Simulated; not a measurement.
Single-point calculation, with input and output: CoO (part 1 of 2)

CoO (R3m, 4 atoms in the cell), computed with DFT, PBE, plane waves, PAW, Ueff = 3.32 eV on Co d, spin-polarised.

The structure derives from a Materials Project entry. Figures and captions count atoms from 1; the log counts them from 0 in places.

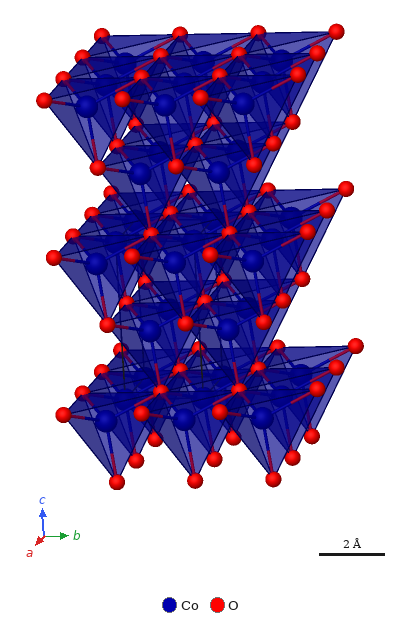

Figure 1. The structure (polyhedral view of the reduced cell, repeated 2 × 2 × 2, seen slightly off an axis; polyhedra are completed across the faces of the cell). An atom can appear more than once, as a periodic image.

### Results in brief

| quantity | value |
| --- | --- |
| outcome | converged |
| space group (tolerance 0.01 Å) | R3m (160) |
| electrons treated | 46 |
| free energy | −11383.0575 eV |
| Fermi energy | 9.757 eV |
| gap on the k-point mesh | 0.39 eV |
| net moment of the cell | 6.00 μB |
| integrated absolute moment | 6.00 μB |
| pressure | 2.60 GPa |
| largest force (length of the vector) | 0.258 eV/Å |
| hardware | 4 threads of Oxide Virtual Turin-like (Zen 5), 32 GiB of memory available, shared host |
| wall time | 35 s (CPU time 2 min) |
| peak memory | 0.94 GiB |

Settings chosen away from the usual ones: scf.algorithm set to density_mixing. The electronic state found may not be the lowest one. Warnings of the run: another magnetic order may lie lower; the state was not tested for a lower one; the structure was made exactly symmetric.

### Input file
```yaml
crystal:
  lattice:
    - [1.6366323935, 0.9449101529, 5.2804256535]
    - [-1.6366323935, 0.9449101529, 5.2804256535]
    - [0.0, -1.8898203059, 5.2804256535]
  atoms:
    - { symbol: Co, position: [0.9994849438, 0.9994849438, 0.9994849438], spin: 0.2 }
    - { symbol: Co, position: [0.4994850758, 0.4994850758, 0.4994850758], spin: 0.2 }
    - { symbol: O, position: [0.3755146226, 0.3755146226, 0.3755146226], spin: 0.2 }
    - { symbol: O, position: [0.8755147077, 0.8755147077, 0.8755147077], spin: 0.2 }
basis:
  ecutwfc: 420
kpoints:
  mp_grid: { grid: [12, 12, 12] }
hamiltonian:
  xc: pbe
  hubbard: { sites: [{ species: Co, l: d, u_eff: 3.32 }] }
scf:
  occupations: { method: gaussian, width: 0.02 }
  algorithm: density_mixing
output:
  forces: true
  eigenvalues: true
  stress: true
magnetization:
  spin_polarized: true
```

Launch command:
```bash
dft run input.yaml --threads 4 --pin off --max-ram 10240MiB --backend cpu --events-out ev --progress --plain --runs-dir out
```

### What the program printed
```
Warning: the atoms were moved onto the symmetric positions of the space group found under crystal.symmetry.tolerance 1.0e-5 (fractional; no operation is sought that the atoms, as they stand in a round, miss by more than twice it, and no atom is moved by as much as it), and the run uses the moved positions. Before a round's move an operation carried an atom to 2.09e-6 Å from where it should land, the largest such distance. Atom 0 (counting from 0) moved farthest, by 1.05e-6 Å; the longest move in fractions of the cell, of whichever atom, is 0.01 of the tolerance, in 1 round. To run the atoms as typed, lower crystal.symmetry.tolerance until the operations that they miss are no longer found, or set crystal.symmetry.detect: false (a key that needs symmetry detection or time reversal refuses this as the deck is read). The positions used, in the order of the run's atom list: position: [0.9994850098, 0.9994850098, 0.9994850098]; position: [0.4994850098, 0.4994850098, 0.4994850098]; position: [0.3755146651499999, 0.3755146651499999, 0.3755146651499999]; position: [0.87551466515, 0.87551466515, 0.87551466515]; The lattice was moved too: crystal.lattice keeps the space group found at crystal.symmetry.tolerance 1.0e-5 only nearly: the operation that it misses by the most changes a squared length by the fraction 3.54e-11. The run uses the lattice that is a stretch of the typed one, with no rotation, onto the one that keeps every operation to a double's rounding (on a very oblique basis the stretch itself rounds by more); the deck's lattice vector that moved farthest moved by 3.05e-11 Å. To run the lattice as typed, set crystal.symmetry.detect: false, as for the atoms. crystal.lattice made exact, in Å and degrees: [[1.6366323934841056, 0.9449101529258432, 5.2804256535029825], [-1.6366323934841056, 0.9449101529258432, 5.2804256535029825], [0.0, -1.8898203059016867, 5.280425653494035]]. Pasted over the deck's crystal.lattice, beside positions in fractional coordinates, it runs the same cell (given as lengths and angles, that cell in the form's own orientation, a rigid turn of the misfit's size from the one run here, for which a checkpoint.post_process_only pass over this run's state can be refused: where this run relaxes nothing, give such a pass this deck's own crystal.lattice, as typed; behind a relaxation, as crystal.lattice, the state's own cell, identity.cell in its checkpoint.json), and a matrix so pasted ends this notice, except on a very skew basis of the lattice, where the rounding of the pasted numbers themselves can read as a misfit: the cell is then moved again, and that move is told again. The lattice as run is in this notice's lattice.as_run_ang field (Run.prep()["deck_notices"] in Python, the deck_notice line of an events file, deck_notices of dft run --dry-run=json, or deck_notices in record.json in the deck's checkpoint.write directory).
basis.fft_grid_basis auto: the FFT boxes are laid along the combinations [[1, 0, -1], [0, 1, -1], [0, 0, 1]] of the cell's own vectors, 3.273, 3.273 and 5.608 Å long. The dense box has 24×24×40 points. Along the cell's own vectors, as sized, it would have 40×40×40, 2.78 times as many. Of the 12 symmetry operations that the crystal satisfies within crystal.symmetry.tolerance (time reversal apart; of a slab, those that keep its plane) the dense box along the cell's own vectors carries 12, and the one as laid loses 8 of those. basis.fft_grid_basis: typed keeps the cell's own vectors: state it where this run's energies or levels are differenced outside the engine with another run's, or held beside a run that keeps those vectors.
Co: projections on atomic orbitals take those of the free atom [Ne] 3s2 3p6 3d7 4s2, of charge +0.00 (hamiltonian.pseudopotentials.projection_atoms); the dataset's partial waves leave at most 1.4e-6 of an orbital's norm unspanned inside its sphere
O: projections on atomic orbitals take those of the free atom [He] 2s2 2p4, of charge +0.00 (hamiltonian.pseudopotentials.projection_atoms); the dataset's partial waves leave at most 1.9e-8 of an orbital's norm unspanned inside its sphere
Engine: dft, x86_64-unknown-linux-gnu
Pseudopotentials: kind: paw
Pseudopotential: Co, paw, valence charge 17, recommended cutoff 420 eV (normal), Co.paw
Pseudopotential: O, paw, valence charge 6, recommended cutoff 420 eV (normal), O.paw
Functional definition: PBE
  parameter kappa = 0.804
  parameter beta = 0.06672455060314922
  exchange = pbe_x(kappa = kappa, mu = beta*pi^2/3)
  correlation = pbe_c(beta = beta)
Crystal: 4 atoms, lattice volume = 48.996 Å³
Basis set: ecut = 420 eV, 989 PW (Γ), FFT grids on a1−a3, a2−a3, a3, exchange–correlation on 48×48×80 points (8 copies of the dense FFT grid, shifted against one another)
Bands: 29, of which v1, the nominal top of the filled ones, is band 23 counted from 1 (22 counted from 0)
Symmetry: 12 space group operations
Space group: R3m (ITA 160), of the structure as read, at distance tolerance 3.7e-5 Å
Magnetic group: BNS 160.65 (UNI 1295), of the structure as read, at distance tolerance 3.7e-5 Å
k-points: 189 of 1728 (time reversal used)
Non-local potential: Co, projectors of the file, l = 0: 3, l = 1: 2, l = 2: 3, l = 3: 1
Non-local potential: O, projectors of the file, l = 0: 2, l = 1: 2, l = 2: 1
PAW form: soft (Blöchl's): semilocal exchange-correlation on the pseudo side does not see the compensation charge
PAW one-centre angular grid: Co, 590 points (default); XC on 64 Gauss nodes
PAW one-centre angular grid: O, 110 points (default); XC on 64 Gauss nodes
Initial density: superposition of atomic densities (chi_scale 0.1, normalization cell, long waves kept (reshape's long-wave potential 0.00 eV rms))
Starting moments: Σ|m| = 0.8 μB on 4 of 4 sites
Initial wavefunctions: pseudopotential atomic-orbital guess
Functional: x = pbe(κ = 0.804, μ = 0.2195149727645171), c = pbe(β = 0.06672455060314922)
```
